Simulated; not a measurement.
**Single-point calculation, with input and output: CdPdF6**

System: CdPdF6 (R-3, 8 atoms in the cell).
Method: DFT r2SCAN, scalar-relativistic, plane waves, PAW, no spin polarisation.

The structure was made by swapping elements on the sites of another compound; it need not be a known phase. It belongs to a series of runs on one base structure; here: Mg replaced by Cd, lengths x 1.003, a random strain and shift of atoms within the space group. Figures and captions count atoms from 1; the log counts them from 0 in places.

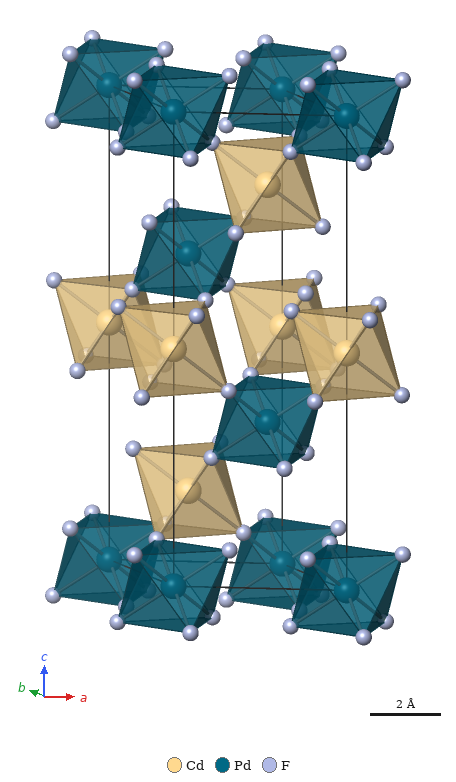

The structure as given in the input (polyhedral view of the cell 3 times as large as that of the calculation, set on its symmetry axes, seen slightly off an axis; polyhedra are completed across the faces of the cell).

### The input
```yaml
crystal:
  lattice:
    - [2.535263204, 1.4637348933, 4.642608166]
    - [-2.535263204, 1.4637348933, 4.642608166]
    - [0.0, -2.9274697866, 4.642608166]
  atoms:
    - { symbol: Cd, position: [0.5, 0.5, 0.5] }
    - { symbol: Pd, position: [0.0, 0.0, 0.0] }
    - { symbol: F, position: [0.2612450087, 0.6078472825, 0.891384668] }
    - { symbol: F, position: [0.891384668, 0.2612450087, 0.6078472825] }
    - { symbol: F, position: [0.6078472825, 0.891384668, 0.2612450087] }
    - { symbol: F, position: [0.7387549913, 0.3921527175, 0.108615332] }
    - { symbol: F, position: [0.108615332, 0.7387549913, 0.3921527175] }
    - { symbol: F, position: [0.3921527175, 0.108615332, 0.7387549913] }
basis:
  ecutwfc: 500
kpoints:
  mp_grid: { grid: [6, 6, 6] }
hamiltonian:
  xc: r2scan
scf:
  occupations: { method: gaussian, width: 0.1 }
output:
  forces: true
  stress: true
  eigenvalues: true
```

Hardware: 1 thread of AMD EPYC (Zen 5), 16 GiB of memory available, shared host.

Launch command:
```bash
dft run input.yaml --threads 1 --pin off --max-ram 2560MiB --backend cpu --events-out ev --progress --plain --runs-dir out
```

### Output
```
Engine: dft, x86_64-unknown-linux-gnu
Pseudopotentials: kind: paw
Pseudopotential: Cd, paw, valence charge 20, recommended cutoff 500 eV (meta_gga), Cd.paw
Pseudopotential: Pd, paw, valence charge 18, recommended cutoff 500 eV (meta_gga), Pd.paw
Pseudopotential: F, paw, valence charge 7, recommended cutoff 500 eV (meta_gga), F.paw
Functional definition: r2SCAN
  parameter k0 = 0.174
  parameter k1 = 0.065
  parameter a1 = 4.9479
  exchange = r2scan_x(k0 = k0, k1 = k1, a1 = a1)
  correlation = r2scan_c
Crystal: 8 atoms, lattice volume = 103.371 Å³
Basis set: ecut = 500 eV, 2627 PW (Γ), exchange–correlation on 180×180×180 points (64 copies of the dense FFT grid, shifted against one another)
Bands: 48, of which v1, the nominal top of the filled ones, is band 40 counted from 1 (39 counted from 0)
Symmetry: 6 space group operations
Space group: R-3 (ITA 148), of the structure as read, at distance tolerance 4.7e-5 Å
k-points: 40 of 216
Non-local potential: Cd, projectors of the file, l = 0: 3, l = 1: 2, l = 2: 2, l = 3: 1
Non-local potential: Pd, projectors of the file, l = 0: 2, l = 1: 2, l = 2: 2, l = 3: 1
Non-local potential: F, projectors of the file, l = 0: 2, l = 1: 2, l = 2: 1
PAW form: soft (Blöchl's): semilocal exchange-correlation on the pseudo side does not see the compensation charge
PAW frozen core: Cd, regenerated for the run's functional (the file was generated under x = pbe(κ = 0.804, μ = 0.2195149727645171), c = pbe(β = 0.06672455060314922))
PAW frozen core: Pd, regenerated for the run's functional (the file was generated under x = pbe(κ = 0.804, μ = 0.2195149727645171), c = pbe(β = 0.06672455060314922))
PAW frozen core: F, regenerated for the run's functional (the file was generated under x = pbe(κ = 0.804, μ = 0.2195149727645171), c = pbe(β = 0.06672455060314922))
PAW one-centre angular grid: Cd, 590 points (default); XC on 160 Gauss nodes
PAW one-centre angular grid: Pd, 590 points (default); XC on 160 Gauss nodes
PAW one-centre angular grid: F, 302 points (default); XC on 160 Gauss nodes
Initial density: superposition of atomic densities (neutral atoms: chi_scale 0, normalization atom), corrected by the library's trained network
Initial wavefunctions: pseudopotential atomic-orbital guess
Functional: x = r2scan, c = r2scan; τ floored in thin density (d = 2e-4 eV/Å³)
SCF iter   1: F=—  HF=-20108.269061 eV  |F-HF|=—  |Δ(HF+E_count)|=         —  Δρ=1.89e-2  dr2=3.63e-1  dr2_τ=4.02e-1  ethr=1.77e-3  ⟨swp⟩=6.0  Hψ=7499  notcnv=0  defer=30
preconditioner: auto → Resta (q_TF=auto, 2.614 Å⁻¹)  ε∞=4.0  [insulator: Δε(μ)=1.659 eV  Ē_g=16.745 eV  σ=0.100 eV  W_gap=1.00  n_scr=26 (ndim 8)  ℏωp=29.2 eV  f_vac=0.206  D(μ)=0.00/eV (n_scr^D=0)  ε∞_Penn≈4.0]
SCF iter   2: F=—  HF=-20108.354975 eV  |F-HF|=—  |Δ(HF+E_count)|=   8.59e-2  Δρ=1.13e-2  dr2=1.10e-1  dr2_τ=2.71e-2  ethr=4.54e-4  ⟨swp⟩=3.0  Hψ=3950  notcnv=0  defer=109
SCF iter   3: F=—  HF=-20108.341466 eV  |F-HF|=—  |Δ(HF+E_count)|=   1.35e-2  Δρ=4.05e-3  dr2=5.96e-3  dr2_τ=1.31e-3  ethr=1.38e-4  ⟨swp⟩=2.0  Hψ=2062  notcnv=0  defer=69
automatic band count: iteration 3 solves 47 bands in place of 48: the levels show a gap, and the empty bands left out lie too high to hold charge; the band table lists the bands solved (type scf.n_extra_bands for more)
SCF iter   4: F=—  HF=-20108.342727 eV  |F-HF|=—  |Δ(HF+E_count)|=   1.26e-3  Δρ=9.20e-4  dr2=7.21e-4  dr2_τ=6.40e-5  ethr=7.45e-6  ⟨swp⟩=2.3  Hψ=3436  notcnv=0  defer=69
SCF iter   5: F=—  HF=-20108.342658 eV  |F-HF|=—  |Δ(HF+E_count)|=   6.88e-5  Δρ=3.78e-4  dr2=8.06e-5  dr2_τ=6.51e-6  ethr=9.02e-7  ⟨swp⟩=2.0  Hψ=3373  notcnv=0  defer=69
SCF iter   6: F=—  HF=-20108.342854 eV  |F-HF|=—  |Δ(HF+E_count)|=   1.96e-4  Δρ=6.53e-5  dr2=3.67e-6  dr2_τ=6.59e-7  ethr=1.01e-7  ⟨swp⟩=2.0  Hψ=3186  notcnv=0  defer=69
SCF iter   7: F=—  HF=-20108.342856 eV  |F-HF|=—  |Δ(HF+E_count)|=   1.90e-6  Δρ=2.59e-5  dr2=4.67e-7  dr2_τ=2.53e-8  ethr=4.59e-9  ⟨swp⟩=2.0  Hψ=2750  notcnv=0  defer=69
SCF iter   8: F=-20108.342856 eV  HF=-20108.342856 eV  |F-HF|=5.80e-9  |Δ(HF+E_count)|=   4.48e-8  Δρ=7.73e-6  dr2=5.18e-8  dr2_τ=3.29e-9  ethr=1.25e-10  ⟨swp⟩=8.9  Hψ=7278  notcnv=0
SCF 1 converged in 8 iterations: F = -20108.342856 eV  dr2 = 5.18e-8
  greatest PAW one-centre occupation: 1.003 electrons in one spin orbital (limit 2), on the Pd atom at site 1 (counted from 0), in its partial waves of l = 0
SCF converged after 8 iterations
Free energy (F): -20108.342856 eV
Harris-Foulkes:  -20108.342856 eV  (|F-HF|=5.80e-9)
Internal energy: -20108.342856 eV  (E = F + TS)
E sigma→0 (E₀):  -20108.342856 eV
Fermi energy:    4.807430 eV
--- Per-component energies (eV) ---
  E_band       = -1180.671536
  E_kinetic    = 2256.039369
  E_local      = -10226.573532  (includes V_loc(G=0)·N_el)
  E_nonlocal   = 693.427780
  E_hartree    = 4249.121705
  E_xc         = -799.031404
  E_vxc        = -1166.173452  (∫ρ·V_xc dr)
  E_paw        = -9093.460146  (= ΣΔE_a)
  E_vpaw       = -1319.342954  (= ΣTr[D̂ρ^β])
  E_aug_tail   = 0.006354  (compensation charges beyond the density's cutoff)
  E_vtau       = 83.683035  (kinetic-family band-sum trace: ∫τ·v_τ [+ j·A + Jᵃ·Aᵃ] dr)
  E_ewald      = -7186.667776
  E_core_change = -1.205206  (= ΣΔE_core)
  E_smearing   = -0.000000  (= −TS)
  E_closure    = 0.000000  (closes the sum)
  Σ components = -20108.342856   (vs F -20108.342856, Δ=0.00e0)
--- Forces (eV/Å), atoms counted from 1 ---
  atom   1  Cd     0.00000000     0.00000000    -0.00000000
  atom   2  Pd     0.00000000     0.00000000    -0.00000000
  atom   3  F     -2.03269425    -1.57253241     1.75652656
  atom   4  F      2.37820014    -0.97409866     1.75652656
  atom   5  F     -0.34550589     2.54663107     1.75652656
  atom   6  F      2.03269425     1.57253241    -1.75652656
  atom   7  F     -2.37820014     0.97409866    -1.75652656
  atom   8  F      0.34550589    -2.54663107    -1.75652656
  max |Σ_I F_I| component: 8.88e-16 eV/Å
--- Stress (GPa, compression-positive) ---
        7.172408      -0.000011       0.000000
        0.000011       7.172408       0.000000
        0.000000       0.000000      11.122093
  P = ⅓ Tr σ = 8.4890 GPa (84.890 kbar)
--- Band table (eV; the first three rows and the last of 40) ---
  k-point 0: bands = ["-97.2761", "-83.5736", "-57.5124", "-57.5124", "-57.4780", "-48.3585", "-48.3585", "-48.3045", "-19.1342", "-18.6165", "-18.6165", "-18.4632", "-18.3988", "-18.3988", "-3.1048", "-3.1048", "-1.8578", "-1.8105", "-1.8105", "-1.5359", "-0.1833", "-0.1833", "0.1812", "0.2272", "0.2272", "0.2883", "0.8946", "0.8946", "1.2637", "1.7922", "1.9691", "1.9691", "2.2359", "2.2687", "2.2687", "2.6234", "2.6234", "3.2814", "3.9319", "3.9319", "6.4272", "6.4272", "10.5874", "16.7370", "17.8234", "18.3288", "18.3288"]
  k-point 1: bands = ["-97.2761", "-83.5736", "-57.5124", "-57.5124", "-57.4780", "-48.3585", "-48.3585", "-48.3045", "-19.0855", "-18.6130", "-18.6072", "-18.4714", "-18.4400", "-18.4174", "-3.0032", "-3.0011", "-1.7822", "-1.7652", "-1.7397", "-1.5056", "-0.6523", "-0.5141", "-0.3007", "0.1453", "0.2502", "0.3267", "1.1859", "1.2711", "1.4826", "1.8540", "1.9491", "2.0075", "2.1211", "2.2159", "2.2676", "2.7069", "2.8168", "3.2945", "3.8635", "3.9245", "6.2772", "6.2877", "11.0102", "16.6927", "17.1122", "17.9589", "18.0965"]
  k-point 2: bands = ["-97.2761", "-83.5736", "-57.5125", "-57.5124", "-57.4780", "-48.3585", "-48.3585", "-48.3045", "-18.9531", "-18.6298", "-18.5815", "-18.5374", "-18.4850", "-18.4608", "-2.7472", "-2.7185", "-1.6937", "-1.6295", "-1.5263", "-1.4089", "-1.2402", "-1.1447", "-0.7012", "-0.1724", "0.1169", "0.1433", "1.4710", "1.5759", "1.7963", "1.9443", "1.9679", "2.0059", "2.0835", "2.2230", "2.3954", "2.9087", "3.1741", "3.3311", "3.7509", "3.9181", "5.9078", "5.9727", "12.1132", "15.2168", "17.3163", "17.5942", "17.6535"]
  k-point 39: bands = ["-97.2761", "-83.5736", "-57.5124", "-57.5124", "-57.4780", "-48.3585", "-48.3585", "-48.3045", "-18.8652", "-18.7530", "-18.5318", "-18.5318", "-18.4871", "-18.4871", "-2.5896", "-2.5896", "-1.6565", "-1.6565", "-1.5472", "-1.4597", "-1.4597", "-0.7106", "-0.6764", "-0.2281", "-0.2281", "-0.2064", "1.5843", "1.6031", "1.7392", "1.7392", "2.0379", "2.0379", "2.0653", "2.3718", "2.3718", "3.2358", "3.3606", "3.3606", "3.8031", "3.8031", "5.7164", "5.7164", "12.8556", "13.5009", "17.8550", "18.4769", "18.6362"]
```

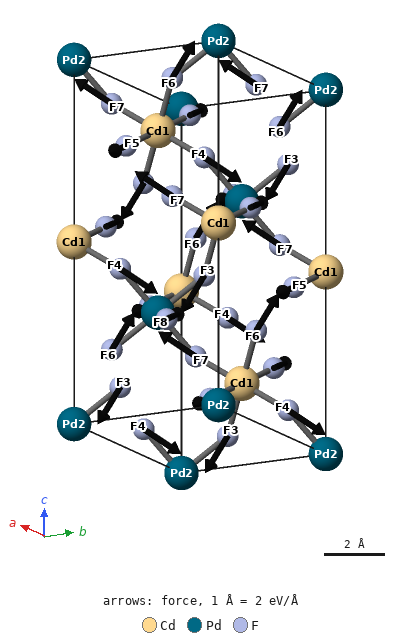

Forces on the atoms as black arrows (ball-and-stick view of the cell 3 times as large as that of the calculation, set on its symmetry axes, seen at an oblique angle; atoms are numbered from 1 in the order of the input). The largest act on all 6 F atoms (3.11 eV/Å). The geometry is not a stationary point of this energy.

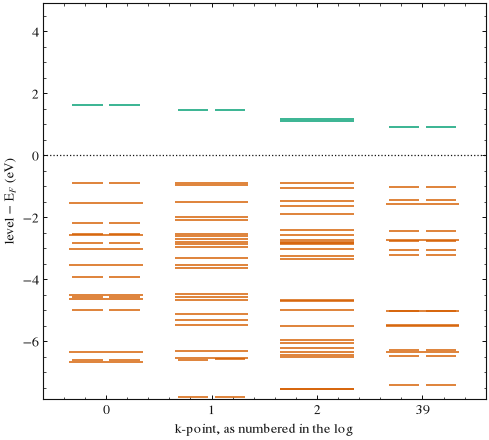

Kohn–Sham levels near the Fermi level (dotted) at the few k-points that the log prints; levels within 0.02 eV of each other stand side by side. Among these points the highest filled and lowest empty levels are 1.78 eV apart; the gap on the full mesh, 1.57 eV, has an edge at a point that isn't printed.

### Summary

- outcome: converged
- space group (tolerance 0.01 Å): R-3 (148)
- electrons treated: 80
- free energy: −20108.3429 eV
- Fermi energy: 4.807 eV
- gap on the k-point mesh: 1.57 eV
- pressure: 8.49 GPa
- largest force (length of the vector): 3.113 eV/Å
- wall time: 6.8 s
- peak memory: 0.92 GiB

The cell is under a pressure of 8.5 GPa at this level, so it is not at its equilibrium volume.
